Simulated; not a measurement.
Single-point calculation, with input and output: Sn4BO4

The run: single-point calculation of Sn4BO4 (slab, 9 atoms in the cell). Method and program: DFT, PBE, dispersion d3bj, plane waves, PAW, no spin polarisation.

The structure derives from an entry of the Crystallography Open Database. Figures and captions count atoms from 1; the log counts them from 0 in places.

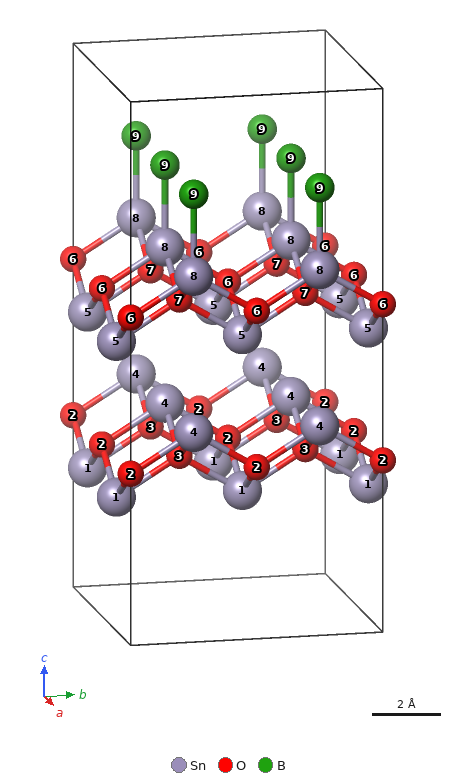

Figure 1. The input geometry (ball-and-stick view of the 2 × 2 repeat of the cell, with the vacuum cut short, seen slightly off an axis; atoms are numbered from 1 in the order of the input). An atom can appear more than once, as a periodic image. Near neighbours in the periodic cell (some may lie outside the picture): Sn has 4 O at 2.24 to 2.25 Å; O has 4 Sn at 2.24 to 2.25 Å; Sn has 1 B at 2.50 Å and 4 O at 2.24 Å; B has 1 Sn at 2.50 Å.

## Input
```yaml
crystal:
  lattice:
    - [3.8370962924, 0.0, 0.0]
    - [0.0, 3.8370962924, 0.0]
    - [0.0, 0.0, 26.0788311652]
  atoms:
    - { symbol: Sn, position: [0.5, 0.0, 0.3259348529] }
    - { symbol: O, position: [0.0, 0.0, 0.3703521303] }
    - { symbol: O, position: [0.5, 0.5, 0.3703521303] }
    - { symbol: Sn, position: [0.0, 0.5, 0.4147694077] }
    - { symbol: Sn, position: [0.5, 0.0, 0.5081534564] }
    - { symbol: O, position: [0.0, 0.0, 0.5531287014] }
    - { symbol: O, position: [0.5, 0.5, 0.5531287014] }
    - { symbol: Sn, position: [0.0, 0.5, 0.5974911193] }
    - { symbol: B, position: [0.0, 0.5, 0.6933728667] }
basis:
  ecutwfc: 420
kpoints:
  mp_grid: { grid: [8, 8, 1] }
hamiltonian:
  xc: pbe
  dispersion: d3bj
scf:
  occupations: { method: gaussian, width: 0.1 }
  mixing: { preconditioner: kerker_dos }
output:
  forces: true
  eigenvalues: true
efield:
  axis: 3
  dipole_correction: true
  ramp_width: 0.04
```

Machine: 2 threads of Intel Xeon @ 2.50GHz (Skylake/Cascade Lake), 32 GiB of memory available, shared host.

Run as:
```bash
dft run input.yaml --threads 2 --pin off --max-ram 5120MiB --backend cpu --events-out ev --progress --plain --runs-dir out
```

## The program's output
```
Engine: dft, x86_64-unknown-linux-gnu
Pseudopotentials: kind: paw
Pseudopotential: Sn, paw, valence charge 14, recommended cutoff 420 eV (normal), Sn.paw
Pseudopotential: O, paw, valence charge 6, recommended cutoff 420 eV (normal), O.paw
Pseudopotential: B, paw, valence charge 3, recommended cutoff 420 eV (normal), B.paw
Functional definition: PBE
  parameter kappa = 0.804
  parameter beta = 0.06672455060314922
  exchange = pbe_x(kappa = kappa, mu = beta*pi^2/3)
  correlation = pbe_c(beta = beta)
Crystal: 9 atoms, lattice volume = 383.967 Å³
Basis set: ecut = 420 eV, 7559 PW (Γ), exchange–correlation on 54×54×360 points (8 copies of the dense FFT grid, shifted against one another)
Bands: 51, of which v1, the nominal top of the filled ones, is band 42 counted from 1 (41 counted from 0)
Symmetry: 8 space group operations
Space group: P4mm (ITA 99), of the structure as read, at distance tolerance 7.3e-5 Å
k-points: 15 of 64
Non-local potential: Sn, projectors of the file, l = 0: 2, l = 1: 2, l = 2: 2, l = 3: 2
Non-local potential: O, projectors of the file, l = 0: 2, l = 1: 2, l = 2: 1
Non-local potential: B, projectors of the file, l = 0: 2, l = 1: 2, l = 2: 1
PAW form: soft (Blöchl's): semilocal exchange-correlation on the pseudo side does not see the compensation charge
PAW one-centre angular grid: Sn, 590 points (default); XC on 64 Gauss nodes
PAW one-centre angular grid: O, 110 points (default); XC on 64 Gauss nodes
PAW one-centre angular grid: B, 110 points (default); XC on 64 Gauss nodes
Initial density: superposition of atomic densities (neutral atoms: chi_scale 0, normalization atom), corrected by the library's trained network
Initial wavefunctions: pseudopotential atomic-orbital guess
Functional: x = pbe(κ = 0.804, μ = 0.2195149727645171), c = pbe(β = 0.06672455060314922)
SCF iter   1: F=—  HF=-26519.073403 eV  |F-HF|=—  |Δ(HF+E_count)|=         —  Δρ=1.95e-3  dr2=1.16e-1  ethr=1.77e-3  p=-0.153 e·Å  D=-7.20e-2 V/Å  ΔV_dip=1.88 eV  dr2_dipole=1.87e-2  V_vac-E_F(+/−)=5.72/3.84 eV  ⟨swp⟩=7.7  Hψ=3127  notcnv=0
efield: sawtooth ramp at fractional position 0.9897 (placed from the atoms, in the widest stretch of the axis that holds none; the zero of the levels goes with the place), width 0.0400; the density the first Hamiltonian is built on has a dipole p = -0.153 e·Å; the dipole correction subtracts the counter field D = -7.20e-2 V/Å, which shifts the + side's vacuum level by +1.88 eV against the − side's; the planar-averaged density in the ramp window peaks in size at 4.9e-5 e/Å³
SCF iter   2: F=—  HF=-26519.069637 eV  |F-HF|=—  |Δ(HF+E_count)|=   3.77e-3  Δρ=1.03e-3  dr2=3.04e-2  ethr=1.40e-4  p=-0.154 e·Å  D=-7.26e-2 V/Å  ΔV_dip=1.89 eV  dr2_dipole=6.94e-3  V_vac-E_F(+/−)=5.67/3.78 eV  ⟨swp⟩=1.9  Hψ=1039  notcnv=0  defer=13  κ⁻¹=1.0e0(r=1)
SCF iter   3: F=—  HF=-26519.069170 eV  |F-HF|=—  |Δ(HF+E_count)|=   4.66e-4  Δρ=6.94e-4  dr2=7.84e-3  ethr=3.66e-5  p=-0.155 e·Å  D=-7.30e-2 V/Å  ΔV_dip=1.90 eV  dr2_dipole=1.95e-3  V_vac-E_F(+/−)=5.63/3.73 eV  ⟨swp⟩=2.0  Hψ=902  notcnv=0  defer=13  κ⁻¹=1.4e-1(r=2)
SCF iter   4: F=—  HF=-26519.068871 eV  |F-HF|=—  |Δ(HF+E_count)|=   3.00e-4  Δρ=2.66e-4  dr2=2.44e-3  ethr=9.44e-6  p=-0.155 e·Å  D=-7.29e-2 V/Å  ΔV_dip=1.90 eV  dr2_dipole=7.60e-4  V_vac-E_F(+/−)=5.61/3.71 eV  ⟨swp⟩=2.0  Hψ=849  notcnv=0  defer=13  κ⁻¹=1.8e-2(r=3)
SCF iter   5: F=—  HF=-26519.069015 eV  |F-HF|=—  |Δ(HF+E_count)|=   1.44e-4  Δρ=2.11e-4  dr2=4.12e-4  ethr=2.94e-6  p=-0.153 e·Å  D=-7.21e-2 V/Å  ΔV_dip=1.88 eV  dr2_dipole=9.52e-5  V_vac-E_F(+/−)=5.59/3.71 eV  ⟨swp⟩=2.7  Hψ=1215  notcnv=0  defer=13  κ⁻¹=3.3e-3(r=4)
SCF iter   6: F=—  HF=-26519.069145 eV  |F-HF|=—  |Δ(HF+E_count)|=   1.31e-4  Δρ=1.22e-4  dr2=2.33e-4  ethr=4.96e-7  p=-0.151 e·Å  D=-7.13e-2 V/Å  ΔV_dip=1.86 eV  dr2_dipole=7.49e-5  V_vac-E_F(+/−)=5.58/3.72 eV  ⟨swp⟩=2.2  Hψ=1093  notcnv=0  defer=13  κ⁻¹=1.2e-3(r=5)
SCF iter   7: F=—  HF=-26519.069263 eV  |F-HF|=—  |Δ(HF+E_count)|=   1.17e-4  Δρ=7.40e-5  dr2=1.35e-4  ethr=2.80e-7  p=-0.148 e·Å  D=-7.00e-2 V/Å  ΔV_dip=1.82 eV  dr2_dipole=6.16e-5  V_vac-E_F(+/−)=5.56/3.74 eV  ⟨swp⟩=2.0  Hψ=776  notcnv=0  defer=13  κ⁻¹=1.2e-4(r=6)
SCF iter   8: F=—  HF=-26519.069311 eV  |F-HF|=—  |Δ(HF+E_count)|=   4.78e-5  Δρ=5.40e-5  dr2=8.63e-5  ethr=1.63e-7  p=-0.147 e·Å  D=-6.91e-2 V/Å  ΔV_dip=1.80 eV  dr2_dipole=6.29e-5  V_vac-E_F(+/−)=5.55/3.75 eV  ⟨swp⟩=1.9  Hψ=764  notcnv=0  defer=13  κ⁻¹=1.2e-4(r=7)
SCF iter   9: F=—  HF=-26519.069137 eV  |F-HF|=—  |Δ(HF+E_count)|=   1.74e-4  Δρ=3.32e-5  dr2=6.93e-5  ethr=1.04e-7  p=-0.145 e·Å  D=-6.85e-2 V/Å  ΔV_dip=1.79 eV  dr2_dipole=6.68e-5  V_vac-E_F(+/−)=5.55/3.76 eV  ⟨swp⟩=1.6  Hψ=782  notcnv=0  defer=36  κ⁻¹=4.2e-5(r=8)
SCF iter  10: F=—  HF=-26519.069152 eV  |F-HF|=—  |Δ(HF+E_count)|=   1.55e-5  Δρ=2.84e-5  dr2=5.54e-5  ethr=8.35e-8  p=-0.145 e·Å  D=-6.84e-2 V/Å  ΔV_dip=1.78 eV  dr2_dipole=5.28e-5  V_vac-E_F(+/−)=5.55/3.77 eV  ⟨swp⟩=1.2  Hψ=732  notcnv=0  defer=36  κ⁻¹=6.4e-5(r=8)
SCF iter  11: F=—  HF=-26519.069192 eV  |F-HF|=—  |Δ(HF+E_count)|=   3.99e-5  Δρ=3.49e-5  dr2=2.58e-5  ethr=6.68e-8  p=-0.148 e·Å  D=-6.97e-2 V/Å  ΔV_dip=1.82 eV  dr2_dipole=7.55e-6  V_vac-E_F(+/−)=5.57/3.75 eV  ⟨swp⟩=2.1  Hψ=907  notcnv=0  defer=36  κ⁻¹=3.7e-4(r=8)
SCF iter  12: F=—  HF=-26519.069189 eV  |F-HF|=—  |Δ(HF+E_count)|=   3.13e-6  Δρ=2.34e-5  dr2=2.32e-5  ethr=3.11e-8  p=-0.150 e·Å  D=-7.09e-2 V/Å  ΔV_dip=1.85 eV  dr2_dipole=9.30e-8  V_vac-E_F(+/−)=5.59/3.74 eV  ⟨swp⟩=2.1  Hψ=834  notcnv=0  defer=36  κ⁻¹=7.0e-4(r=8)
SCF iter  13: F=—  HF=-26519.069181 eV  |F-HF|=—  |Δ(HF+E_count)|=   8.44e-6  Δρ=1.20e-5  dr2=1.82e-5  ethr=2.79e-8  p=-0.152 e·Å  D=-7.15e-2 V/Å  ΔV_dip=1.86 eV  dr2_dipole=3.62e-9  V_vac-E_F(+/−)=5.60/3.73 eV  ⟨swp⟩=2.1  Hψ=793  notcnv=0  defer=36  κ⁻¹=3.1e-3(r=8)
SCF iter  14: F=—  HF=-26519.069193 eV  |F-HF|=—  |Δ(HF+E_count)|=   1.23e-5  Δρ=1.32e-5  dr2=1.45e-5  ethr=2.19e-8  p=-0.152 e·Å  D=-7.16e-2 V/Å  ΔV_dip=1.87 eV  dr2_dipole=1.42e-8  V_vac-E_F(+/−)=5.60/3.73 eV  ⟨swp⟩=1.9  Hψ=803  notcnv=0  defer=36  κ⁻¹=1.9e-3(r=8)
SCF iter  15: F=—  HF=-26519.069193 eV  |F-HF|=—  |Δ(HF+E_count)|=   1.27e-7  Δρ=1.27e-5  dr2=7.03e-6  ethr=1.74e-8  p=-0.153 e·Å  D=-7.19e-2 V/Å  ΔV_dip=1.88 eV  dr2_dipole=1.30e-7  V_vac-E_F(+/−)=5.61/3.74 eV  ⟨swp⟩=2.1  Hψ=798  notcnv=0  defer=36  κ⁻¹=5.3e-4(r=8)
SCF iter  16: F=—  HF=-26519.069191 eV  |F-HF|=—  |Δ(HF+E_count)|=   1.55e-6  Δρ=1.11e-5  dr2=2.55e-6  ethr=8.47e-9  p=-0.153 e·Å  D=-7.21e-2 V/Å  ΔV_dip=1.88 eV  dr2_dipole=5.22e-8  V_vac-E_F(+/−)=5.62/3.74 eV  ⟨swp⟩=2.1  Hψ=836  notcnv=0  defer=36  κ⁻¹=1.7e-3(r=8)
SCF iter  17: F=—  HF=-26519.069191 eV  |F-HF|=—  |Δ(HF+E_count)|=   4.53e-7  Δρ=6.80e-6  dr2=1.36e-6  ethr=3.07e-9  p=-0.153 e·Å  D=-7.22e-2 V/Å  ΔV_dip=1.88 eV  dr2_dipole=9.36e-8  V_vac-E_F(+/−)=5.63/3.75 eV  ⟨swp⟩=2.1  Hψ=840  notcnv=0  defer=36  κ⁻¹=1.4e-3(r=8)
SCF iter  18: F=—  HF=-26519.069191 eV  |F-HF|=—  |Δ(HF+E_count)|=   8.36e-8  Δρ=5.19e-6  dr2=6.45e-7  ethr=1.63e-9  p=-0.153 e·Å  D=-7.21e-2 V/Å  ΔV_dip=1.88 eV  dr2_dipole=6.98e-8  V_vac-E_F(+/−)=5.63/3.75 eV  ⟨swp⟩=2.1  Hψ=839  notcnv=0  defer=36  κ⁻¹=1.7e-3(r=8)
SCF iter  19: F=—  HF=-26519.069193 eV  |F-HF|=—  |Δ(HF+E_count)|=   2.05e-6  Δρ=4.30e-6  dr2=1.92e-7  ethr=7.77e-10  p=-0.153 e·Å  D=-7.21e-2 V/Å  ΔV_dip=1.88 eV  dr2_dipole=4.24e-9  V_vac-E_F(+/−)=5.63/3.75 eV  ⟨swp⟩=2.2  Hψ=829  notcnv=0  defer=36  κ⁻¹=3.6e-3(r=8)
iter 20 met the thresholds in force, and the SCF goes on: an eigenvalue changes by 12.90 meV, over its tolerance of 10.00 meV (output.eigenvalues, Limitations)
SCF iter  20: F=-26519.069196 eV  HF=-26519.069195 eV  |F-HF|=1.18e-6  |Δ(HF+E_count)|=   2.19e-6  Δρ=1.36e-6  dr2=2.06e-8  ethr=1.20e-10  p=-0.153 e·Å  D=-7.21e-2 V/Å  ΔV_dip=1.88 eV  dr2_dipole=1.01e-8  V_vac-E_F(+/−)=5.63/3.75 eV  ⟨swp⟩=16.5  Hψ=3298  notcnv=0  κ⁻¹=9.4e-4(r=8)
iter 21 met the thresholds in force, and the SCF goes on: an eigenvalue changes by 17.56 meV, over its tolerance of 10.00 meV (output.eigenvalues, Limitations)
SCF iter  21: F=-26519.069196 eV  HF=-26519.069196 eV  |F-HF|=6.48e-7  |Δ(HF+E_count)|=   5.49e-7  Δρ=9.03e-7  dr2=8.42e-9  ethr=2.49e-11  p=-0.153 e·Å  D=-7.20e-2 V/Å  ΔV_dip=1.88 eV  dr2_dipole=1.20e-11  V_vac-E_F(+/−)=5.63/3.75 eV  ⟨swp⟩=5.1  Hψ=2544  notcnv=0
Mixer restart at iter 21: flushing history
SCF iter  22: F=-26519.069196 eV  HF=-26519.069196 eV  |F-HF|=4.23e-7  |Δ(HF+E_count)|=   6.90e-7  Δρ=2.81e-6  dr2=3.31e-7  ethr=1.01e-11  p=-0.153 e·Å  D=-7.20e-2 V/Å  ΔV_dip=1.88 eV  dr2_dipole=1.03e-7  V_vac-E_F(+/−)=5.63/3.75 eV  ⟨swp⟩=3.2  Hψ=1508  notcnv=0  κ⁻¹=1.0e0(r=1)
SCF iter  23: F=-26519.069196 eV  HF=-26519.069196 eV  |F-HF|=1.44e-8  |Δ(HF+E_count)|=   3.21e-8  Δρ=6.40e-7  dr2=1.00e-8  ethr=1.01e-11  p=-0.153 e·Å  D=-7.20e-2 V/Å  ΔV_dip=1.88 eV  dr2_dipole=4.79e-9  V_vac-E_F(+/−)=5.63/3.75 eV  ⟨swp⟩=6.8  Hψ=2712  notcnv=0
SCF 1 converged in 23 iterations: F = -26519.069196 eV  dr2 = 1.00e-8
  greatest PAW one-centre occupation: 0.993 electrons in one spin orbital (limit 2), on the Sn atom at site 0 (counted from 0), in its partial waves of l = 2
```

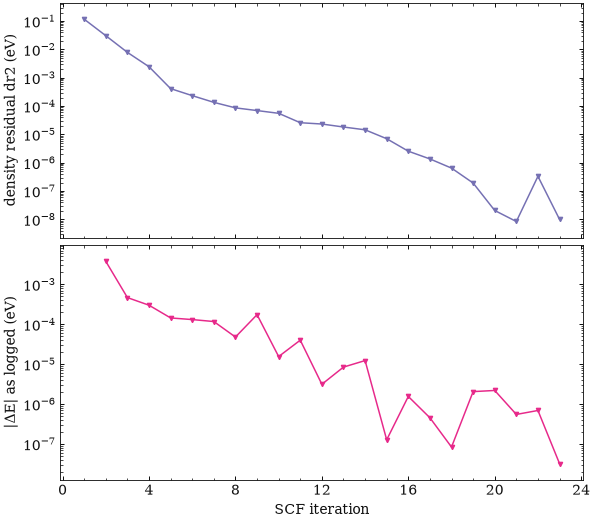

Figure 2. Convergence of the self-consistent field: density residual dr2 and size of the energy change against the SCF iteration. The residual comes down, with one marked jump up, by a factor of about 40, at step 22.

```
SCF converged after 23 iterations
Stability not checked: this state was not tested for a lower state beside it, because the mixer in use, unlike msr1, does not test its closes by its own steps (another_mixer; see scf.mixing.algorithm and scf.lower_state_search)
an eigenvalue changed by more than its tolerance at an iteration that met the thresholds in force, so the SCF went on 2 times, its first undamped step at iteration 21: the last check found none over its tolerance
Free energy (F): -26519.069196 eV
Harris-Foulkes:  -26519.069196 eV  (|F-HF|=1.44e-8)
Internal energy: -26519.058528 eV  (E = F + TS)
E sigma→0 (E₀):  -26519.063862 eV
Entropy (-TS):   -0.010668 eV (-1.185 meV/atom)
Fermi energy:    1.102154 eV
Dipole field:    D = -0.072083 V/Å  (p = -0.152955 e·Å, saw-weighted, corrected)
Work function:   Φ+ = 5.6336 eV   Φ− = 3.7537 eV
Levels:          The Fermi level and band energies are counted from a zero that moves with the ramp; work functions are not
--- Per-component energies (eV) ---
  E_band       = -1109.900683
  E_kinetic    = 1476.978530
  E_local      = -78599.703635  (includes V_loc(G=0)·N_el)
  E_nonlocal   = 81.098211
  E_hartree    = 39147.196164
  E_xc         = -1850.782242
  E_vxc        = -789.613113  (∫ρ·V_xc dr)
  E_paw        = -17256.532390  (= ΣΔE_a)
  E_vpaw       = -1566.911859  (= ΣTr[D̂ρ^β])
  E_aug_tail   = 0.009570  (compensation charges beyond the density's cutoff)
  E_efield     = 0.005513  (sawtooth field / dipole correction)
  E_vefield    = -6.174567  (∫n·V_field dr)
  E_ewald      = 30484.296908
  E_disp       = -1.625156  (pairwise vdW)
  E_smearing   = -0.010668  (= −TS)
  E_closure    = -0.000000  (closes the sum)
  Σ components = -26519.069196   (vs F -26519.069196, Δ=0.00e0)
--- Forces (eV/Å), atoms counted from 1 ---
  atom   1  Sn     0.00000000     0.00000000    -0.19992487
  atom   2  O     -0.00000000     0.00000000     0.01590641
  atom   3  O     -0.00000000     0.00000000     0.01590641
  atom   4  Sn     0.00000000     0.00000000     0.16855141
  atom   5  Sn    -0.00000000     0.00000000    -0.00507024
  atom   6  O     -0.00000000     0.00000000     0.00789622
  atom   7  O      0.00000000     0.00000000     0.00789622
  atom   8  Sn     0.00000000     0.00000000    -0.00782246
  atom   9  B      0.00000000     0.00000000    -0.00334416
  max |Σ_I F_I| component: 5.05e-6 eV/Å
--- Band table (eV; the first three rows and the last of 15) ---
  k-point 0: bands = ["-21.2520", "-21.1915", "-20.8747", "-20.8691", "-20.8691", "-20.8611", "-20.8500", "-20.8033", "-20.7956", "-20.7956", "-20.7811", "-20.7711", "-20.7605", "-20.7519", "-20.7519", "-20.7429", "-20.7039", "-20.6802", "-20.6792", "-20.6792", "-19.2808", "-19.2552", "-16.8098", "-16.7661", "-8.1212", "-7.3026", "-5.7318", "-5.3433", "-5.3433", "-5.2749", "-5.2749", "-4.2653", "-2.7307", "-2.7064", "-2.6560", "-2.3645", "-2.3645", "-2.3447", "-2.3447", "-0.7375", "0.2483", "1.9576", "2.4893", "2.5851", "2.9669", "2.9669", "4.0329", "4.0329", "4.7686", "4.8978", "5.2593"]
  k-point 1: bands = ["-21.2447", "-21.1841", "-20.8917", "-20.8694", "-20.8626", "-20.8530", "-20.8529", "-20.8213", "-20.7987", "-20.7972", "-20.7816", "-20.7799", "-20.7643", "-20.7619", "-20.7500", "-20.7380", "-20.7240", "-20.7037", "-20.6792", "-20.6655", "-19.1583", "-19.1309", "-16.8825", "-16.8397", "-8.0383", "-7.2895", "-5.7810", "-5.3549", "-5.2664", "-5.2448", "-5.1802", "-4.3683", "-3.4236", "-2.8641", "-2.8217", "-2.4981", "-2.4795", "-2.4130", "-1.8291", "-0.6744", "0.2787", "2.0893", "2.5500", "2.8060", "2.9629", "3.0130", "3.3012", "4.1777", "4.8967", "5.1409", "5.3440"]
  k-point 2: bands = ["-21.2245", "-21.1634", "-20.9646", "-20.8929", "-20.8708", "-20.8593", "-20.8438", "-20.8400", "-20.8307", "-20.7988", "-20.7886", "-20.7707", "-20.7652", "-20.7572", "-20.7504", "-20.7485", "-20.7270", "-20.7024", "-20.6796", "-20.6587", "-18.8363", "-18.8057", "-17.1016", "-17.0610", "-7.7981", "-7.2360", "-5.9309", "-5.4172", "-5.1724", "-4.9590", "-4.9048", "-4.8489", "-3.9957", "-3.1981", "-3.1911", "-2.8658", "-2.8508", "-2.4622", "-1.3794", "-0.5660", "0.0054", "1.5604", "2.4446", "3.0251", "3.1250", "3.5151", "3.8616", "4.1639", "4.6087", "4.8967", "5.4853"]
  k-point 14: bands = ["-21.1885", "-21.1885", "-21.1206", "-21.1206", "-20.8801", "-20.8500", "-20.8355", "-20.8038", "-20.7949", "-20.7765", "-20.7694", "-20.7631", "-20.7631", "-20.7512", "-20.7167", "-20.7114", "-20.6998", "-20.6785", "-20.6785", "-20.6376", "-17.6750", "-17.6750", "-17.6334", "-17.6334", "-8.2269", "-8.1271", "-8.1173", "-8.0536", "-4.6047", "-4.6047", "-4.3758", "-4.3323", "-4.3323", "-1.7565", "-1.7301", "-1.6952", "-1.6950", "-1.6843", "-1.6415", "-1.1014", "-0.3194", "0.9752", "0.9752", "1.6399", "1.6399", "3.5550", "3.5550", "3.7625", "4.7766", "4.7766", "5.4875"]
```

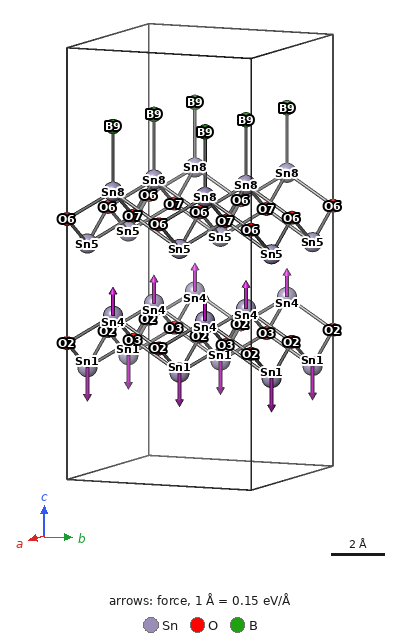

Figure 3. Forces on the atoms as pink arrows (ball-and-stick view of the 2 × 2 repeat of the cell, with the vacuum cut short, seen slightly off an axis; atoms are numbered from 1 in the order of the input); the smallest are left out. The largest act on Sn1 (0.20 eV/Å); Sn4 (0.17 eV/Å). The geometry is not a stationary point of this energy.

## Summary

```csv
quantity,value
outcome,converged
electrons treated,83
free energy,−26519.0692 eV
Fermi energy,1.102 eV
gap on the k-point mesh,none (metallic)
largest force (length of the vector),0.200 eV/Å
wall time,24 s (CPU time 47 s)
peak memory,0.71 GiB
```

## Remarks

Settings chosen away from the usual ones: scf.mixing.preconditioner set to kerker_dos. The cell holds an odd number of electrons but the run has no spin polarisation, so a band is left half filled.
